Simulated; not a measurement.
# Sr2YIrO6 (Fm-3m): from the first guess to the electronic structure

What volume does Sr2YIrO6 (Fm-3m) take, and is it a metal or an insulator at this level? The pressure is brought towards zero step by step, and the electronic structure follows.

Method: DFT PBE+U (U_eff = 2 eV on Ir 5d), scalar-relativistic, plane waves, PAW.

**What was measured.**

From “The iridium double perovskite Sr2YIrO6 revisited: A combined structural and specific heat study”, 2016, arxiv:1606.05104, for a bulk crystal of Sr2YIrO6 at 293 K: lattice constant a 8.1773 ± 0.0007 Å.

The runs below are set against these values where they give the same quantity.

## Step 1: The structure to begin with

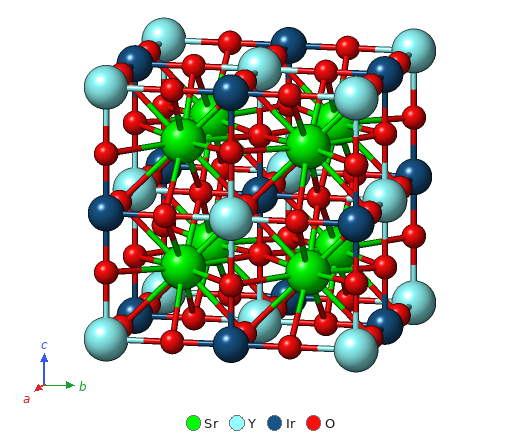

The starting structure, seen slightly off an axis (strontium green, yttrium teal, iridium blue, oxygen red). Atoms on the faces are drawn again on the opposite ones. The cell drawn here is the conventional one.

Structure file:

```xyz
10
Lattice="0.0000 4.0887 4.0887 4.0887 0.0000 4.0887 4.0887 4.0887 0.0000" Properties=species:S:1:pos:R:3 pbc="T T T"
Sr    6.1330    6.1330    6.1330
Sr    2.0443    2.0443    2.0443
Y     0.0000    0.0000    0.0000
Ir    4.0887    4.0887    4.0887
O     4.0887    4.0887    6.0147
O     4.0887    4.0887    2.1626
O     2.1626    4.0887    4.0887
O     4.0887    6.0147    4.0887
O     6.0147    4.0887    4.0887
O     4.0887    2.1626    4.0887
```

Starting moments: Ir 2.00 μB.

## Step 2: A coarse mesh, to find the state of the open shells

The input, input.yaml:

```yaml
crystal:
  lattice:
    - [0.0, 4.08865, 4.08865]
    - [4.08865, 0.0, 4.08865]
    - [4.08865, 4.08865, 0.0]
  atoms:
    - { symbol: Sr, position: [0.75, 0.75, 0.75] }
    - { symbol: Sr, position: [0.25, 0.25, 0.25] }
    - { symbol: "Y", position: [0.0, 0.0, 0.0] }
    - { symbol: Ir, position: [0.5, 0.5, 0.5], spin: 2.0 }
    - { symbol: O, position: [0.735533, 0.735533, 0.264467] }
    - { symbol: O, position: [0.264467, 0.264467, 0.735533] }
    - { symbol: O, position: [0.735533, 0.264467, 0.264467] }
    - { symbol: O, position: [0.735533, 0.264467, 0.735533] }
    - { symbol: O, position: [0.264467, 0.735533, 0.735533] }
    - { symbol: O, position: [0.264467, 0.735533, 0.264467] }
basis:
  ecutwfc: 420
  ecutrho_ratio: 4
kpoints:
  mp_grid: { grid: [3, 3, 3] }
hamiltonian:
  xc: pbe
  hubbard: { sites: [{ species: Ir, l: d, u_eff: 2.0 }] }
scf:
  occupations: { method: gaussian, width: 0.05 }
output:
  forces: true
  stress: true
  eigenvalues: true
  populations: true
  hubbard: { sites: [{ species: Ir, l: d }] }
magnetization:
  spin_polarized: true
```

Started as:

```console
dft run input.yaml --threads 4 --pin off --max-ram 10240MiB --backend cpu --events-out ev --progress --plain --runs-dir out
```

The program printed:

```text
Warning: RAYON_NUM_THREADS=4 ignored (pool sized by the plan → 4); use --threads N
Sr: projections on atomic orbitals take those of the free atom [Ar 3d10] 4s2 4p6 5s2, of charge +0.00 (hamiltonian.pseudopotentials.projection_atoms); the dataset's partial waves leave at most 2.8e-6 of an orbital's norm unspanned inside its sphere
Y: projections on atomic orbitals take those of the free atom [Ar 3d10] 4s2 4p6 4d1 5s2, of charge +0.00 (hamiltonian.pseudopotentials.projection_atoms); the dataset's partial waves leave at most 3.7e-6 of an orbital's norm unspanned inside its sphere
Ir: projections on atomic orbitals take those of the free atom [Kr 4d10 4f14] 5s2 5p6 5d7 6s2, of charge +0.00 (hamiltonian.pseudopotentials.projection_atoms); the dataset's partial waves leave at most 8.4e-5 of an orbital's norm unspanned inside its sphere
O: projections on atomic orbitals take those of the free atom [He] 2s2 2p4, of charge +0.00 (hamiltonian.pseudopotentials.projection_atoms); the dataset's partial waves leave at most 1.9e-8 of an orbital's norm unspanned inside its sphere
Engine: dft, x86_64-unknown-linux-gnu
Pseudopotentials: kind: paw
Pseudopotential: Sr, paw, valence charge 10, recommended cutoff 420 eV (normal), Sr.paw
Pseudopotential: Y, paw, valence charge 11, recommended cutoff 420 eV (normal), Y.paw
Pseudopotential: Ir, paw, valence charge 17, recommended cutoff 420 eV (normal), Ir.paw
Pseudopotential: O, paw, valence charge 6, recommended cutoff 420 eV (normal), O.paw
Functional definition: PBE
  parameter kappa = 0.804
  parameter beta = 0.06672455060314922
  exchange = pbe_x(kappa = kappa, mu = beta*pi^2/3)
  correlation = pbe_c(beta = beta)
Crystal: 10 atoms, lattice volume = 136.700 Å³
Basis set: ecut = 420 eV, 2685 PW (Γ), exchange–correlation on 80×80×80 points (8 copies of the dense FFT grid, shifted against one another)
Bands: 53, of which v1, the nominal top of the filled ones, is band 42 counted from 1 (41 counted from 0)
Symmetry: 48 space group operations
Space group: Fm-3m (ITA 225), of the structure as read, at distance tolerance 5.2e-5 Å
Magnetic group: BNS 225.116 (UNI 1618), of the structure as read, at distance tolerance 5.2e-5 Å
k-points: 4 of 27
Non-local potential: Sr, projectors of the file, l = 0: 3, l = 1: 2, l = 2: 2
Non-local potential: Y, projectors of the file, l = 0: 3, l = 1: 2, l = 2: 2, l = 3: 1
Non-local potential: Ir, projectors of the file, l = 0: 3, l = 1: 2, l = 2: 2, l = 3: 1
Non-local potential: O, projectors of the file, l = 0: 2, l = 1: 2, l = 2: 1
PAW form: soft (Blöchl's): semilocal exchange-correlation on the pseudo side does not see the compensation charge
PAW one-centre angular grid: Sr, 110 points (default); XC on 64 Gauss nodes
PAW one-centre angular grid: Y, 590 points (default); XC on 64 Gauss nodes
PAW one-centre angular grid: Ir, 590 points (default); XC on 64 Gauss nodes
PAW one-centre angular grid: O, 110 points (default); XC on 64 Gauss nodes
Initial density: superposition of atomic densities (chi_scale 0.1, normalization cell, long waves kept (reshape's long-wave potential 0.01 eV rms))
Starting moments: Σ|m| = 2 μB on 1 of 10 sites
Initial wavefunctions: pseudopotential atomic-orbital guess
Functional: x = pbe(κ = 0.804, μ = 0.2195149727645171), c = pbe(β = 0.06672455060314922)
SCF iter   1: F=—  HF=-26287.776409 eV  |F-HF|=—  |Δ(HF+E_count)|=         —  Δρ=5.11e-2 (↑5.11e-2 ↓3.89e-2)  dr2=2.37e1  dr2_m=4.41e-1  M=2.000 μB ∫|m|=2.131 μB  β_m=0.30  ethr=3.10e-3  ⟨swp⟩=10.1  Hψ=2017  notcnv=0
preconditioner: auto → Resta (q_TF=auto, 2.516 Å⁻¹)  ε∞=4.4  [insulator: Δε(μ)=0.108 eV  Ē_g=14.409 eV  σ=0.050 eV  W_gap=0.51  n_scr=26 (ndim 8)  ℏωp=26.6 eV  f_vac=0.000  D(μ)=10.03/eV (n_scr^D=112)  ε∞_Penn≈4.4]
spin=Collinear: Resta preconditioning applied to the charge; magnetization (m = ρ↑ − ρ↓) channel mixes plain (no charge-response kernel on spin).
SCF iter   2: F=—  HF=-26284.331156 eV  |F-HF|=—  |Δ(HF+E_count)|=    3.45e0  Δρ=2.92e-2 (↑2.92e-2 ↓2.38e-2)  dr2=4.70e0  dr2_m=2.60e-1  M=2.000 μB ∫|m|=2.085 μB  β_m=0.30  ethr=3.10e-3  ⟨swp⟩=3.6  Hψ=750  notcnv=0  defer=31
SCF iter   3: F=—  HF=-26283.526775 eV  |F-HF|=—  |Δ(HF+E_count)|=   8.04e-1  Δρ=1.77e-2 (↑1.57e-2 ↓1.77e-2)  dr2=6.27e-1  dr2_m=1.84e-1  M=2.000 μB ∫|m|=2.069 μB  β_m=0.30  ethr=3.10e-3  ⟨swp⟩=3.9  Hψ=776  notcnv=0  defer=32
SCF iter   4: F=—  HF=-26283.522027 eV  |F-HF|=—  |Δ(HF+E_count)|=   4.75e-3  Δρ=1.12e-2 (↑1.12e-2 ↓9.42e-3)  dr2=9.84e-2  dr2_m=1.11e-1  M=2.000 μB ∫|m|=2.062 μB  β_m=0.30  ethr=7.46e-4  ⟨swp⟩=3.6  Hψ=835  notcnv=0  defer=32
SCF iter   5: F=—  HF=-26283.560158 eV  |F-HF|=—  |Δ(HF+E_count)|=   3.81e-2  Δρ=7.86e-3 (↑7.86e-3 ↓6.97e-3)  dr2=1.81e-2  dr2_m=6.27e-2  M=2.000 μB ∫|m|=2.059 μB  β_m=0.30  ethr=1.17e-4  ⟨swp⟩=3.1  Hψ=605  notcnv=0  defer=32
SCF iter   6: F=—  HF=-26283.594374 eV  |F-HF|=—  |Δ(HF+E_count)|=   3.42e-2  Δρ=5.63e-3 (↑5.63e-3 ↓5.50e-3)  dr2=4.52e-3  dr2_m=3.67e-2  M=2.000 μB ∫|m|=2.057 μB  β_m=0.30  ethr=2.16e-5  ⟨swp⟩=2.5  Hψ=677  notcnv=0  defer=32
SCF iter   7: F=—  HF=-26283.611893 eV  |F-HF|=—  |Δ(HF+E_count)|=   1.75e-2  Δρ=4.24e-3 (↑4.12e-3 ↓4.24e-3)  dr2=3.81e-4  dr2_m=2.18e-2  M=2.000 μB ∫|m|=2.056 μB  β_m=0.30  ethr=5.39e-6  ⟨swp⟩=2.2  Hψ=808  notcnv=0  defer=32
Mixer restart at iter 7: flushing history
spin-set hold released at iteration 7 (site moments contracting): the magnetisation degrees of freedom join the quasi-Newton model from the next iteration; the mixer history was flushed
SCF iter   8: F=—  HF=-26283.620421 eV  |F-HF|=—  |Δ(HF+E_count)|=   8.53e-3  Δρ=3.29e-3 (↑3.18e-3 ↓3.29e-3)  dr2=3.42e-4  dr2_m=1.31e-2  M=2.000 μB ∫|m|=2.056 μB  β_m=0.65  ethr=4.54e-7  ⟨swp⟩=2.0  Hψ=749  notcnv=0  defer=32
SCF iter   9: F=—  HF=-26283.632179 eV  |F-HF|=—  |Δ(HF+E_count)|=   1.18e-2  Δρ=4.45e-4 (↑4.45e-4 ↓2.75e-4)  dr2=1.06e-4  dr2_m=1.29e-4  M=2.000 μB ∫|m|=2.059 μB  β_m=0.82  ethr=4.07e-7  ⟨swp⟩=3.0  Hψ=837  notcnv=0  defer=32
[... 6 lines left out ...]
SCF 1 converged in 14 iterations: F = -26283.632256 eV  dr2 = 1.89e-9
Symmetry: 12 space group operations
k-points: 6 of 27
Initial density: read from a saved state, or passed on in memory by an earlier SCF of this step, an earlier step, the calling program or the single point that the run made first
Starting moments: Σ|m| = 2 μB on 1 of 10 sites; this step starts from the density that it was given
[... 1 line left out ...]
preconditioner: auto → Kerker (q_TF=auto, 2.516 Å⁻¹)  [metal: Δε(μ)=0.025 eV  Ē_g=14.588 eV  σ=0.050 eV  W_gap=0.27  n_scr=26 (ndim 8)  ℏωp=26.6 eV  f_vac=0.001  D(μ)=7.62/eV (n_scr^D=64)]
spin=Collinear: Kerker preconditioning applied to the charge; magnetization (m = ρ↑ − ρ↓) channel mixes plain (no charge-response kernel on spin).
[... 1 line left out ...]
preconditioner: auto → Resta (q_TF=auto, 2.516 Å⁻¹)  ε∞=4.3  [insulator: Δε(μ)=0.140 eV  Ē_g=14.571 eV  σ=0.050 eV  W_gap=0.84  n_scr=26 (ndim 8)  ℏωp=26.6 eV  f_vac=0.001  D(μ)=3.35/eV (n_scr^D=14)  ε∞_Penn≈4.3]
spin=Collinear: Resta preconditioning applied to the charge; magnetization (m = ρ↑ − ρ↓) channel mixes plain (no charge-response kernel on spin).
[... 2 lines left out ...]
SCF iter   5: F=-26283.632256 eV  HF=-26283.632256 eV  |F-HF|=2.00e-8  |Δ(HF+E_count)|=   2.44e-8  Δρ=2.23e-6 (↑2.23e-6 ↓2.08e-6)  dr2=2.34e-8  dr2_m=4.23e-10  M=2.000 μB ∫|m|=2.059 μB  ethr=1.19e-10  ⟨swp⟩=2.0  Hψ=2010  notcnv=0
SCF iter   6: F=-26283.632256 eV  HF=-26283.632256 eV  |F-HF|=2.03e-8  |Δ(HF+E_count)|=  9.82e-11  Δρ=2.27e-6 (↑2.27e-6 ↓2.09e-6)  dr2=2.38e-8  dr2_m=4.43e-10  M=2.000 μB ∫|m|=2.059 μB  ethr=2.78e-11  ⟨swp⟩=1.0  Hψ=2221  notcnv=0
SCF 2 converged in 6 iterations: F = -26283.632256 eV  dr2 = 2.38e-8
an SCF from another whole filling of 1 corrected shell (2 electrons), with 36 of the crystal's symmetry operations given up (6 k-points in place of 4), reached no lower state that the run goes on to. This is no proof of a minimum. Whole fillings of corrected shells: 1 of 1 tried, 0 with no close
Symmetry: 16 space group operations
Initial wavefunctions: those read from a saved state, or passed on in memory by an earlier step or the calling program
iter 1 solved again at ethr=2.25e-12 eV; its pass at ethr=1.19e-6 eV (dr2=1.89e-9 eV) is discarded
SCF iter   1: F=—  HF=-26283.632256 eV  |F-HF|=—  |Δ(HF+E_count)|=         —  Δρ=7.23e-7 (↑7.13e-7 ↓7.23e-7)  dr2=1.89e-9  dr2_m=1.60e-10  M=2.000 μB ∫|m|=2.059 μB  ethr=2.25e-12  ⟨swp⟩=1.0  Hψ=2862  notcnv=0
preconditioner: auto → Resta (q_TF=auto, 2.516 Å⁻¹)  ε∞=4.3  [insulator: Δε(μ)=0.158 eV  Ē_g=14.580 eV  σ=0.050 eV  W_gap=0.84  n_scr=26 (ndim 8)  ℏωp=26.6 eV  f_vac=0.001  D(μ)=3.29/eV (n_scr^D=14)  ε∞_Penn≈4.3]
spin=Collinear: Resta preconditioning applied to the charge; magnetization (m = ρ↑ − ρ↓) channel mixes plain (no charge-response kernel on spin).
SCF iter   2: F=—  HF=-26283.632883 eV  |F-HF|=—  |Δ(HF+E_count)|=   6.28e-4  Δρ=3.17e-4 (↑3.17e-4 ↓2.35e-4)  dr2=2.88e-4  dr2_m=6.86e-6  M=2.000 μB ∫|m|=2.059 μB  ethr=1.19e-6  ⟨swp⟩=1.0  Hψ=2240  notcnv=0
SCF iter   3: F=—  HF=-26283.633048 eV  |F-HF|=—  |Δ(HF+E_count)|=   1.65e-4  Δρ=6.74e-5 (↑6.48e-5 ↓6.74e-5)  dr2=9.92e-6  dr2_m=1.76e-6  M=2.000 μB ∫|m|=2.060 μB  ethr=3.63e-7  ⟨swp⟩=1.0  Hψ=1814  notcnv=0
SCF iter   4: F=—  HF=-26283.633064 eV  |F-HF|=—  |Δ(HF+E_count)|=   1.52e-5  Δρ=1.12e-5 (↑7.52e-6 ↓1.12e-5)  dr2=1.84e-7  dr2_m=5.38e-8  M=2.000 μB ∫|m|=2.060 μB  ethr=1.50e-8  ⟨swp⟩=1.0  Hψ=1530  notcnv=0
SCF iter   5: F=—  HF=-26283.633064 eV  |F-HF|=—  |Δ(HF+E_count)|=   5.09e-7  Δρ=4.43e-6 (↑4.43e-6 ↓3.07e-6)  dr2=5.93e-8  dr2_m=1.59e-9  M=2.000 μB ∫|m|=2.060 μB  ethr=1.19e-10  ⟨swp⟩=1.0  Hψ=1827  notcnv=0
SCF iter   6: F=-26283.633064 eV  HF=-26283.633064 eV  |F-HF|=5.76e-9  |Δ(HF+E_count)|=   2.21e-8  Δρ=1.03e-6 (↑8.57e-7 ↓1.03e-6)  dr2=6.29e-9  dr2_m=1.44e-10  M=2.000 μB ∫|m|=2.060 μB  ethr=7.68e-11  ⟨swp⟩=1.0  Hψ=1719  notcnv=0
SCF iter   7: F=-26283.633064 eV  HF=-26283.633064 eV  |F-HF|=5.74e-9  |Δ(HF+E_count)|=  7.28e-12  Δρ=1.03e-6 (↑8.58e-7 ↓1.03e-6)  dr2=6.29e-9  dr2_m=1.44e-10  M=2.000 μB ∫|m|=2.060 μB  ethr=7.49e-12  ⟨swp⟩=1.0  Hψ=1831  notcnv=0
SCF 3 converged in 7 iterations: F = -26283.633064 eV  dr2 = 6.29e-9
an SCF along what the orbitals of the run's state read of its open shells (or to have them read: on a GPU, or by another smearing), with 32 of the crystal's symmetry operations given up (6 k-points in place of 4), reached no lower state that the run goes on to. This is no proof of a minimum
SCF converged after 14 iterations
an eigenvalue changed by more than its tolerance at an iteration that met the thresholds in force, so the SCF went on 1 time: the last check found none over its tolerance
Magnetization: 2.0000 μB (43.0000 up, 41.0000 down)
Absolute magnetization: 2.0612 μB (∫|ρ↑−ρ↓|, with the PAW one-centre terms)
Spin contamination: 0.0046 ħ² per cell (⟨S²⟩ above its minimum at these occupations)
Per-site moments (μB) at R_I (Å): [(0.005273564078104441, 1.1935817434752745), (0.005273564078104514, 1.1935817434752747), (-0.006127040137208106, 0.8920832246287501), (0.7910957685212369, 0.79448490037125), (0.11653940900141319, 0.79448490037125), (0.11653940900141317, 0.79448490037125), (0.11653940900141317, 0.79448490037125), (0.11653940900141321, 0.79448490037125), (0.11653940900141306, 0.79448490037125), (0.1165394090014132, 0.79448490037125)]
Free energy (F): -26283.632256 eV
Harris-Foulkes:  -26283.632256 eV  (|F-HF|=1.92e-9)
Internal energy: -26283.628144 eV  (E = F + TS)
E sigma→0 (E₀):  -26283.630200 eV
Entropy (-TS):   -0.004112 eV (-0.411 meV/atom)
Fermi energy:    11.040439 eV
--- Per-component energies (eV) ---
  E_band       = -466.620324
  E_kinetic    = 2477.074581
  E_local      = -5875.217196  (includes V_loc(G=0)·N_el)
  E_nonlocal   = 814.382340
  E_hartree    = 2047.540663
  E_xc         = -1235.774766
  E_vxc        = -1394.996359  (∫ρ·V_xc dr)
  E_hubbard    = 1.727796  (on-site DFT+U / exact-exchange correction)
  E_vhub       = -3.357593  (the Hubbard potential's part of the band-sum identity)
  E_paw        = -18385.946993  (= ΣΔE_a)
  E_vpaw       = -579.601777  (= ΣTr[D̂ρ^β])
  E_aug_tail   = 0.014766  (compensation charges beyond the density's cutoff)
  E_ewald      = -6127.429335
  E_smearing   = -0.004112  (= −TS)
  E_closure    = -0.000000  (closes the sum)
  Σ components = -26283.632256   (vs F -26283.632256, Δ=0.00e0)
--- Forces (eV/Å), atoms counted from 1 ---
  atom   1  Sr    -0.00000000     0.00000000    -0.00000000
  atom   2  Sr    -0.00000000     0.00000000    -0.00000000
  atom   3  Y     -0.00000000     0.00000000    -0.00000000
  atom   4  Ir     0.00000000     0.00000000     0.00000000
  atom   5  O      0.00000000     0.00000000     0.55223566
  atom   6  O      0.00000000     0.00000000    -0.55223566
  atom   7  O     -0.55223566    -0.00000000     0.00000000
  atom   8  O     -0.00000000     0.55223566    -0.00000000
  atom   9  O      0.55223566     0.00000000     0.00000000
  atom  10  O      0.00000000    -0.55223566    -0.00000000
  max |Σ_I F_I| component: 1.08e-16 eV/Å
--- Stress (GPa, compression-positive) ---
        7.364276       0.000000      -0.000000
        0.000000       7.364276       0.000000
       -0.000000      -0.000000       7.364276
  P = ⅓ Tr σ = 7.3643 GPa (73.643 kbar)
--- Band table (eV; the first three rows and the last of 8) ---
  k-point 0 ↑: bands = ["-82.8232", "-39.7612", "-39.7612", "-39.7612", "-29.3510", "-23.5466", "-23.5166", "-10.2090", "-10.2090", "-10.2090", "-7.8455", "-7.1051", "-7.1051", "-5.9229", "-5.9229", "-5.9229", "-5.6734", "-5.6734", "-5.6734", "-5.4496", "-5.4496", "-5.4496", "4.1508", "4.1508", "4.3838", "4.3838", "4.3838", "4.6554", "7.2354", "7.2354", "7.2354", "8.4220", "8.4220", "8.4220", "8.9777", "8.9777", "8.9777", "9.4725", "9.4725", "9.4725", "9.5450", "9.5450", "9.5450", "14.5082", "14.5082", "14.5479", "14.8806", "14.8806", "16.0621", "16.0621", "16.0621", "16.0734", "16.0734"]
  k-point 1 ↑: bands = ["-82.8232", "-39.7612", "-39.7612", "-39.7612", "-29.3508", "-23.5392", "-23.5244", "-10.3070", "-10.2366", "-10.2366", "-7.4945", "-6.9105", "-6.9105", "-6.6080", "-6.2273", "-6.2273", "-5.5355", "-5.5355", "-5.4463", "-5.4463", "-5.3231", "-5.2957", "4.2986", "4.4658", "4.4658", "4.7130", "4.7130", "5.3817", "6.4599", "6.8070", "6.8070", "7.5444", "7.5444", "7.8042", "8.5319", "8.5319", "8.6328", "9.0120", "9.0120", "9.2211", "9.9618", "10.2014", "10.2014", "15.4277", "15.4277", "15.7169", "15.7169", "15.7951", "16.0597", "16.0852", "16.0852", "16.9422", "16.9566"]
  k-point 2 ↑: bands = ["-82.8231", "-39.7612", "-39.7612", "-39.7612", "-29.3507", "-23.5390", "-23.5246", "-10.2517", "-10.2321", "-10.2321", "-7.9155", "-7.0881", "-6.9527", "-6.2302", "-6.2302", "-6.2262", "-5.5073", "-5.4894", "-5.4894", "-5.2526", "-5.2115", "-5.2115", "4.0939", "4.1484", "4.3243", "4.5357", "4.5357", "5.0525", "6.9073", "7.1347", "7.1347", "7.8035", "7.8071", "7.8071", "7.9461", "8.6170", "8.6170", "8.8168", "8.8168", "9.2855", "9.4231", "10.6254", "10.6254", "14.5780", "15.1090", "15.8310", "15.9332", "16.2989", "16.2989", "16.4647", "16.5847", "16.9247", "17.4068"]
  k-point 3 ↓: bands = ["-82.1916", "-38.9843", "-38.9843", "-38.9843", "-29.3586", "-23.5273", "-23.5273", "-10.2679", "-10.2215", "-10.2005", "-7.4887", "-7.1234", "-6.6901", "-6.2804", "-6.2254", "-5.9571", "-5.5247", "-5.4605", "-5.2423", "-5.2250", "-5.2143", "-5.1521", "4.4264", "4.9469", "5.0422", "5.2615", "5.3635", "5.4255", "6.7802", "6.9546", "7.1255", "7.7286", "7.8317", "8.1882", "8.3891", "8.4633", "8.6420", "8.7736", "8.9390", "9.3840", "11.0054", "11.4534", "11.5839", "15.2435", "15.8401", "16.2509", "16.4567", "16.4885", "16.8144", "16.8635", "16.9757", "17.2014", "17.3518"]
Occupation matrices written to <dir>
--- Löwdin populations: 10 sites ---
  site symbol       q [e]    m [muB]
     0     Sr      8.2587     0.0007
     1     Sr      8.2587     0.0007
     2      Y     10.3374    -0.0172
     3     Ir     15.3305     1.0649
     4      O      6.8536     0.1535
     5      O      6.8536     0.1535
     6      O      6.8536     0.1535
     7      O      6.8536     0.1535
     8      O      6.8536     0.1535
     9      O      6.8536     0.1535
  spilling = 0.008254 (of n_electrons = 84.000000)
--- Occupation matrices: 1 shell (run DFT+U table (all-electron-ortho-atomic); ε = 9.01e-4) ---
  Ir3 d_5D: site group Oh (m-3m)
  Ir3 d_5D up     Tr n = 3.9364  λ = 0.490 0.490 0.985 0.985 0.985  [2× z2 0.50 (Eg 1.00) Eg(1.00) | 3× xz 0.33 (T2g 1.00) T2g(1.00)]
  Ir3 d_5D dn     Tr n = 2.8768  λ = 0.470 0.470 0.646 0.646 0.646  [2× z2 0.50 (Eg 1.00) Eg(1.00) | 3× xz 0.33 (T2g 1.00) T2g(1.00)]
  Tr n, λ and their labels are of the run-group-symmetrised matrices; stabiliser: 48 of 96 elements of G0×{1,Θ} (closed), max defect 2.5e-15 at τ = 1.9e-4
```

Run time: 9.7 s. Hardware: 4 threads of AMD EPYC 9R45 (Zen 5), shared host; peak memory 0.73 GiB.

This gives: volume 13.670 Å³/atom, pressure 7.36 GPa, metallic, moments in the atoms' spheres Ir 0.79; O 0.12 μB.

(Part 1 of 4 ends here.)
